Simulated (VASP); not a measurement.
**MgO: band edges, masses and strain**

Aim: the gap of MgO, the masses at its band edges and their response to strain. The start is a computed cell from the Materials Project.

Main program and level: VASP 6.6.1; PBEsol; plane waves and PAW (Mg, O), in the first sound run; inputs show where later runs differ.

**1. The structure**

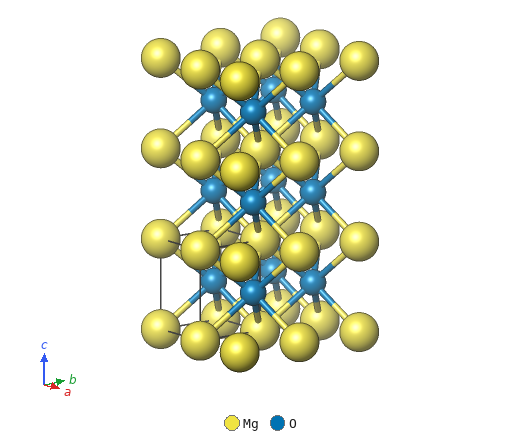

Start, viewed slightly off an axis; magnesium yellow, oxygen blue. 2×2×3 cells are drawn. Bonds to atoms that aren't drawn are left out. Some periodic images of atoms are drawn too.

Structure file:

```cif
data_structure
_symmetry_space_group_name_H-M 'P-6m2'
_symmetry_Int_Tables_number 187
_cell_length_a 2.9380
_cell_length_b 2.9380
_cell_length_c 2.6797
_cell_angle_alpha 90.000
_cell_angle_beta 90.000
_cell_angle_gamma 120.000
_cell_volume 20.03
loop_
_atom_site_label
_atom_site_type_symbol
_atom_site_symmetry_multiplicity
_atom_site_Wyckoff_symbol
_atom_site_fract_x
_atom_site_fract_y
_atom_site_fract_z
_atom_site_occupancy
Mg1 Mg 1 a 0.00000 0.00000 0.00000 1
O1 O 1 d 0.33333 0.66667 0.50000 1
```

**2. Relaxation of the atoms**

The cell is kept as given; the atoms are relaxed first, so that no residual force shifts the band edges.

File INCAR:

```
SYSTEM = MgO
PREC = Accurate
ENCUT = 520
EDIFF = 1E-06
NELM = 100
ISMEAR = 0
SIGMA = 0.02
LREAL = .FALSE.
ALGO = Normal
GGA = PS
NBANDS = 10
LORBIT = 11
LWAVE = .FALSE.
LCHARG = .FALSE.
KPAR = 4
IBRION = 2
NSW = 40
ISIF = 2
EDIFFG = -0.005
```

File POSCAR:

```
MgO
1.0
    2.9380209520      0.0000000000      0.0000000000
   -1.4690104760      2.5444007810      0.0000000000
    0.0000000000      0.0000000000      2.6796800000
Mg O
1 1
Direct
    0.0000000000      0.0000000000      0.0000000000
    0.3333333330      0.6666666670      0.5000000000
```

File KPOINTS:

```
Automatic mesh
0
Gamma
10 10 10
0 0 0
```

Potentials, in the order of the species: Mg and O (PBE family, release 64).

Run with:

```
$ mpirun -np 4 vasp_std
```

The log of the run:

```text
[banner, memory and clock lines left out]
running    4 mpi-ranks, on    1 nodes
 distrk:  each k-point on    1 cores,    4 groups
 distr:  one band on    1 cores,    1 groups

 POSCAR found type information on POSCAR MgO
 POSCAR found :  2 types and       2 ions
|                                                                             |
|               ----> ADVICE to this user running VASP <----                  |
|                                                                             |
|     You enforced a specific xc type in the INCAR file but a different       |
|     [... a line on the potential file left out ...]
|     I HOPE YOU KNOW WHAT YOU ARE DOING!                                     |
|                                                                             |

 LDA part: xc-table for (Slater+PW92), standard interpolation
 POSCAR, INCAR and KPOINTS ok, starting setup
 FFT: planning ... GRIDC
 FFT: planning ... GRID_SOFT
 FFT: planning ... GRID
 WAVECAR not read
 entering main loop
       N       E                     dE             d eps       ncg     rms          rms(c)
DAV:   1     0.146542740004E+02    0.14654E+02   -0.45520E+03  1888   0.703E+02
DAV:   2    -0.127764557348E+02   -0.27431E+02   -0.26540E+02  1916   0.138E+02
DAV:   3    -0.133808038941E+02   -0.60435E+00   -0.60397E+00  2004   0.194E+01
DAV:   4    -0.133822728056E+02   -0.14689E-02   -0.14689E-02  1874   0.110E+00
DAV:   5    -0.133822777126E+02   -0.49070E-05   -0.49070E-05  1960   0.624E-02    0.682E+00
DAV:   6    -0.118831212822E+02    0.14992E+01   -0.89390E+00  1724   0.171E+01    0.237E+00
DAV:   7    -0.118413654210E+02    0.41756E-01   -0.86074E-02  1800   0.259E+00    0.135E+00
DAV:   8    -0.118170256948E+02    0.24340E-01   -0.37199E-02  1718   0.219E+00    0.250E-01
DAV:   9    -0.118167786121E+02    0.24708E-03   -0.21910E-04  2022   0.117E-01    0.195E-01
DAV:  10    -0.118165871201E+02    0.19149E-03   -0.89783E-04  1786   0.246E-01    0.132E-02
DAV:  11    -0.118165872395E+02   -0.11936E-06   -0.11772E-05  1846   0.240E-02    0.580E-03
DAV:  12    -0.118165882073E+02   -0.96785E-06   -0.51251E-07   992   0.651E-03
   1 F= -.11816588E+02 E0= -.11816588E+02  d E =-.118166E+02
 curvature:   0.00 expect dE= 0.000E+00 dE for cont linesearch  0.000E+00
 trial: gam= 0.00000 g(F)=  0.518E-46 g(S)=  0.000E+00 ort = 0.000E+00 (trialstep = 0.100E+01)
 search vector abs. value=  0.100E-09
 reached required accuracy - stopping structural energy minimisation
```

Wall time 2.2 s (4 MPI ranks of Intel Xeon 6975P-C (Granite Rapids), shared host); peak memory 0.57 GiB.

The logs omit lines about the potential files and the build; timing stands in the text.

Parts of OUTCAR (step 2):

```text
ion  position               nearest neighbor table
   1  0.000  0.000  0.000-   2 2.16   2 2.16   2 2.16   2 2.16   2 2.16   2 2.16
   2  0.333  0.667  0.500-   1 2.16   1 2.16   1 2.16   1 2.16   1 2.16   1 2.16

  LATTYP: Found a hexagonal cell.
 ALAT       =     2.9380209520
 C/A-ratio  =     0.9120697380

 Subroutine GETGRP returns: Found 12 space group operations
 (whereof 12 operations were pure point group operations)

The static configuration has the point symmetry D_3h.

 Found     84 irreducible k-points:

   k-points           NKPTS =     84   k-points in BZ     NKDIM =     84   number of bands    NBANDS=     10

   dimension x,y,z NGX =    24 NGY =   24 NGZ =   20
   dimension x,y,z NGXF=    48 NGYF=   48 NGZF=   40

   ENCUT  =  520.0 eV  38.22 Ry    6.18 a.u.   5.46  5.46  4.98*2*pi/ulx,y,z

   NELECT =       8.0000    total number of electrons

 k-points in reciprocal lattice and weights: Automatic mesh
   0.00000000  0.00000000  0.00000000       0.001
   0.10000000  0.00000000  0.00000000       0.006
   0.20000000  0.00000000  0.00000000       0.006
   0.30000000  0.00000000  0.00000000       0.006
   0.40000000  0.00000000  0.00000000       0.006
   0.50000000  0.00000000  0.00000000       0.003
   0.10000000  0.10000000  0.00000000       0.006
   0.20000000  0.10000000  0.00000000       0.012
   0.30000000  0.10000000  0.00000000       0.012
[...]
0.40000000  0.20000000  0.50000000       0.006
   0.30000000  0.30000000  0.50000000       0.006

 average (electrostatic) potential at core
       1 -35.6008       2 -69.8175

 E-fermi :   3.2811

 k-point     1 :       0.0000    0.0000    0.0000
  band No.  band energies     occupation
      1     -14.1885      2.00000
      2       2.5763      2.00000
      3       2.5763      2.00000
      4       2.7783      2.00000
      5       6.1046      0.00000
      6      14.8767      0.00000
      7      18.6326      0.00000
      8      18.6326      0.00000
      9      22.8344      0.00000
    ...

 k-point     2 :       0.1000    0.0000    0.0000
  band No.  band energies     occupation
      1     -14.0997      2.00000
      2       1.9006      2.00000
      3       2.5008      2.00000
      4       2.8105      2.00000
      5       6.7429      0.00000
      6      14.8956      0.00000
      7      17.6468      0.00000
      8      18.8916      0.00000
      9      23.7709      0.00000
    ...

 k-point     3 :       0.2000    0.0000    0.0000
  band No.  band energies     occupation
      1     -13.8567      2.00000
      2       0.6279      2.00000
      3       2.3106      2.00000
      4       2.8966      2.00000
      5       7.9113      0.00000
      6      14.4675      0.00000
      7      16.8722      0.00000
      8      19.5397      0.00000
      9      23.2963      0.00000
    ...

  Total       -0.5324444     -0.5324444     -0.5661853      0.0000000      0.0000000      0.0000000
  in kB      -42.5854748    -42.5854748    -45.2841095      0.0000000      0.0000000      0.0000000
  external PRESSURE =     -43.4850197 kB  Pullay stress =       0.0000000 kB

  energy-cutoff  :      520.00
  volume of cell :       20.03
      direct lattice vectors                 reciprocal lattice vectors
     2.938020952  0.000000000  0.000000000     0.340365170  0.196509922  0.000000000
    -1.469010476  2.544400781  0.000000000     0.000000000  0.393019845  0.000000000
     0.000000000  0.000000000  2.679680000     0.000000000  0.000000000  0.373178887

 POSITION                                       TOTAL-FORCE (eV/Angst)
 -----------------------------------------------------------------------------------
      0.00000      0.00000      0.00000        -0.000000      0.000000      0.000000
     -0.00000      1.69627      1.33984         0.000000     -0.000000      0.000000
 -----------------------------------------------------------------------------------
    total drift:                                0.000002     -0.000001     -0.000000

  FREE ENERGIE OF THE ION-ELECTRON SYSTEM (eV)
  ---------------------------------------------------
  free  energy   TOTEN  =       -11.8165882073 eV

  energy  without entropy=      -11.8165882073  energy(sigma->0) =      -11.81658821

 reached required accuracy - stopping structural energy minimisation

 total charge
# of ion       s       p       d       tot
------------------------------------------
    1        0.149   0.165   0.067   0.380
    2        1.543   3.494   0.000   5.037
--------------------------------------------------
tot          1.691   3.659   0.067   5.417

[... 3 further parts left out ...]
```

CONTCAR:

```
MgO
   1.00000000000000
     2.9380209520000000    0.0000000000000000    0.0000000000000000
    -1.4690104760000000    2.5444007809999998    0.0000000000000000
     0.0000000000000000    0.0000000000000000    2.6796799999999998
  Mg              O
     1     1
Direct
     0.0000000000000000    0.0000000000000000    0.0000000000000000
     0.3333333329999988    0.6666666670000012    0.5000000000000000
```

The gap is read on the k-mesh alone, so it is an upper bound where the band edges lie off the mesh. The PAW data sets were made with PBE, which is usual practice but a small mismatch for other functionals. The run keeps the 12 symmetry operations of its start, so it cannot find a distortion of lower symmetry.

The forces vanish from the start, and no atom moves.

Numbers from this step:

- electronic steps: 12
- electrons: 8
- bands: 10
- irreducible k points: 84
- symmetry operations: 12
- free energy (TOTEN): -11.82 eV
- Fermi energy: 3.281 eV
- pressure: -4.349 GPa
- metallic: no
- valence top at k: 0.3, 0.3, 0
- conduction bottom at k: 0, 0, 0
- least direct gap at k: 0, 0, 0
- gap on the k-mesh: 2.927 eV
- least direct gap on the k-mesh: 3.326 eV

**3. Bands on a dense mesh**

A dense even mesh and a path are solved together, since either alone can miss a band edge.

INCAR, as its differences from that of step 2:

```diff
@@ -10,3 +10,3 @@
 GGA = PS
-NBANDS = 10
+NBANDS = 16
 LORBIT = 11
@@ -15,5 +15,2 @@
 KPAR = 4
-IBRION = 2
-NSW = 40
 ISIF = 2
-EDIFFG = -0.005
```

POSCAR is that of step 2.

File KPOINTS:

```
Automatic mesh
0
Gamma
16 16 14
0 0 0
```

File KPOINTS_OPT:

```
Line mode
24
Line-mode
Reciprocal
  0.00000000   0.00000000   0.00000000 GAMMA
  0.50000000   0.00000000   0.00000000 M

  0.50000000   0.00000000   0.00000000 M
  0.33333333   0.33333333   0.00000000 K

  0.33333333   0.33333333   0.00000000 K
  0.00000000   0.00000000   0.00000000 GAMMA

  0.00000000   0.00000000   0.00000000 GAMMA
  0.00000000   0.00000000   0.50000000 A

  0.00000000   0.00000000   0.50000000 A
  0.50000000   0.00000000   0.50000000 L

  0.50000000   0.00000000   0.50000000 L
  0.33333333   0.33333333   0.50000000 H

  0.33333333   0.33333333   0.50000000 H
  0.00000000   0.00000000   0.50000000 A

  0.50000000   0.00000000   0.50000000 L
  0.50000000   0.00000000   0.00000000 M

  0.33333333   0.33333333   0.00000000 K
  0.33333333   0.33333333   0.50000000 H
```

Run with:

```
$ mpirun -np 4 vasp_std
```

The log of the run:

```text
[banner, memory and clock lines left out]
running    4 mpi-ranks, on    1 nodes
 distrk:  each k-point on    1 cores,    4 groups
 distr:  one band on    1 cores,    1 groups

 POSCAR found type information on POSCAR MgO
 POSCAR found :  2 types and       2 ions
 [... a notice as in an earlier step ...]

 LDA part: xc-table for (Slater+PW92), standard interpolation
 POSCAR, INCAR and KPOINTS ok, starting setup
 FFT: planning ... GRIDC
 FFT: planning ... GRID_SOFT
 FFT: planning ... GRID
 WAVECAR not read
 entering main loop
       N       E                     dE             d eps       ncg     rms          rms(c)
DAV:   1     0.161706003245E+02    0.16171E+02   -0.41632E+03  8480   0.439E+02
DAV:   2    -0.127952204777E+02   -0.28966E+02   -0.28225E+02 10360   0.114E+02
DAV:   3    -0.133808981065E+02   -0.58568E+00   -0.58545E+00  9384   0.131E+01
DAV:   4    -0.133822839953E+02   -0.13859E-02   -0.13859E-02 10272   0.711E-01
DAV:   5    -0.133822883103E+02   -0.43150E-05   -0.43150E-05  9440   0.375E-02    0.682E+00
DAV:   6    -0.118816813495E+02    0.15006E+01   -0.76840E+00  8864   0.107E+01    0.232E+00
DAV:   7    -0.118420740889E+02    0.39607E-01   -0.77680E-02  9608   0.168E+00    0.138E+00
DAV:   8    -0.118176538801E+02    0.24420E-01   -0.43007E-02  9192   0.151E+00    0.343E-01
DAV:   9    -0.118168278647E+02    0.82602E-03   -0.95767E-04  9648   0.161E-01    0.195E-01
DAV:  10    -0.118166123810E+02    0.21548E-03   -0.61738E-04  9416   0.151E-01    0.131E-02
DAV:  11    -0.118166130818E+02   -0.70078E-06   -0.18048E-05  9672   0.189E-02    0.333E-03
DAV:  12    -0.118166140444E+02   -0.96261E-06   -0.40433E-07  6536   0.384E-03
   1 F= -.11816614E+02 E0= -.11816614E+02  d E =-.400596E-27
 Start KPOINTS_OPT (optional k-point list driver)
k-point batch [1-216\216]
       N       E                     dE             ncg
DAV:   1     0.213325557001E+04   -0.64411E+05     7576
DAV:   2    -0.385450228382E+04   -0.59878E+04     9296
DAV:   3    -0.398790943769E+04   -0.13341E+03     8360
DAV:   4    -0.398822370543E+04   -0.31427E+00     9232
DAV:   5    -0.398822471347E+04   -0.10080E-02     8272
DAV:   6    -0.398822471745E+04   -0.39786E-05     8680
DAV:   7    -0.398822471752E+04   -0.67729E-07     6488
```

Elapsed: 9.2 s, on 4 MPI ranks; peak memory 0.92 GiB.

From OUTCAR (step 3):

```text
The static configuration has the point symmetry D_3h.

 Found    240 irreducible k-points:

   k-points           NKPTS =    240   k-points in BZ     NKDIM =    240   number of bands    NBANDS=     16

   NELECT =       8.0000    total number of electrons

 E-fermi :   3.3262

 k-point     1 :       0.0000    0.0000    0.0000
  band No.  band energies     occupation
      1     -14.1885      2.00000
      2       2.5764      2.00000
      3       2.5764      2.00000
      4       2.7783      2.00000
      5       6.1046      0.00000
      6      14.8767      0.00000
      7      18.6326      0.00000
      8      18.6326      0.00000
      9      22.8344      0.00000
    ...

 k-point     2 :       0.0625    0.0000    0.0000
  band No.  band energies     occupation
      1     -14.1534      2.00000
      2       2.2830      2.00000
      3       2.5461      2.00000
      4       2.7911      2.00000
      5       6.3832      0.00000
      6      14.8957      0.00000
      7      18.1477      0.00000
      8      18.7364      0.00000
      9      23.4511      0.00000
    ...

  Total       -0.5336853     -0.5336853     -0.5675439      0.0000000      0.0000000      0.0000000
  in kB      -42.6847270    -42.6847270    -45.3927688      0.0000000      0.0000000      0.0000000
  external PRESSURE =     -43.5874076 kB  Pullay stress =       0.0000000 kB

 POSITION                                       TOTAL-FORCE (eV/Angst)
 -----------------------------------------------------------------------------------
      0.00000      0.00000      0.00000         0.000000      0.000000      0.000000
     -0.00000      1.69627      1.33984        -0.000000     -0.000000      0.000000
 -----------------------------------------------------------------------------------
    total drift:                                0.000002     -0.000001     -0.000000

  FREE ENERGIE OF THE ION-ELECTRON SYSTEM (eV)
  ---------------------------------------------------
  free  energy   TOTEN  =       -11.8166140444 eV

  energy  without entropy=      -11.8166140444  energy(sigma->0) =      -11.81661404

[... 7 parts as in an earlier step ...]

[... 6 further parts left out ...]
```

This step gave:

| Property | Result |
| --- | --- |
| bands | 16 |
| irreducible k points | 240 |
| Fermi energy | 3.326 eV |
| pressure | -4.359 GPa |
| least gap on mesh and path | 2.920 eV |
| least direct gap on mesh and path | 3.326 eV |
| valence top at k | 0.3333, 0.3333, 0 |

Electronic bands along the path, in eV, zero at the valence-band top; v1 is the highest filled band, c1 the lowest empty one:

```
    point     v3     v2     v1    c1     c2
        Γ  -0.61  -0.61  -0.41  2.92  11.69
        M  -4.94  -1.33  -0.05  6.46  10.47
        K  -3.73  -3.73   0.00  8.34  11.21
        Γ  -0.61  -0.61  -0.41  2.92  11.69
        A  -5.41  -0.09  -0.09  8.15   8.93
        L  -3.75  -3.39  -0.83  5.69  11.27
        H  -3.55  -2.53  -2.50  6.20  10.44
        A  -5.41  -0.09  -0.09  8.15   8.93
jump to L  -3.75  -3.39  -0.83  5.69  11.27
        M  -4.94  -1.33  -0.05  6.46  10.47
jump to K  -3.73  -3.73   0.00  8.34  11.21
        H  -3.55  -2.53  -2.50  6.20  10.44
```

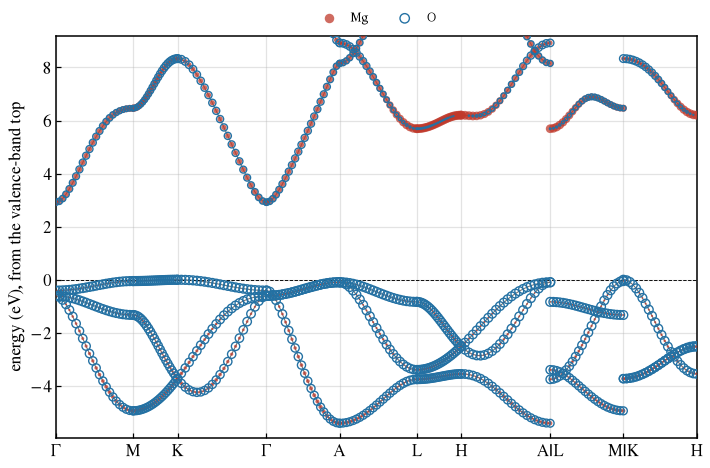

Electronic bands along the path; dots are coloured as in the legend, and their area grows with the weight.

The path shows an indirect gap of 2.92 eV (valence top at K, conduction bottom at Γ). The least direct gap is 3.33 eV.

(Continued in part 2 of 7.)

[Lines on the potential files, build, host, timing and source positions are cut from VASP's logs without a mark.]

[Logs are printed without paths, hosts, clocks, repeated set-up lines and the standing remarks that a program may print on its own settings, such as how far it seeks lower states.]

[Hosts, paths, dates, database ids (printed as entryN), source tags and the programs' standing remarks are cut or masked in the printed files.]

[In band tables of VASP the shares of atoms and orbitals are scaled to a sum of 1 inside the atoms' spheres.]
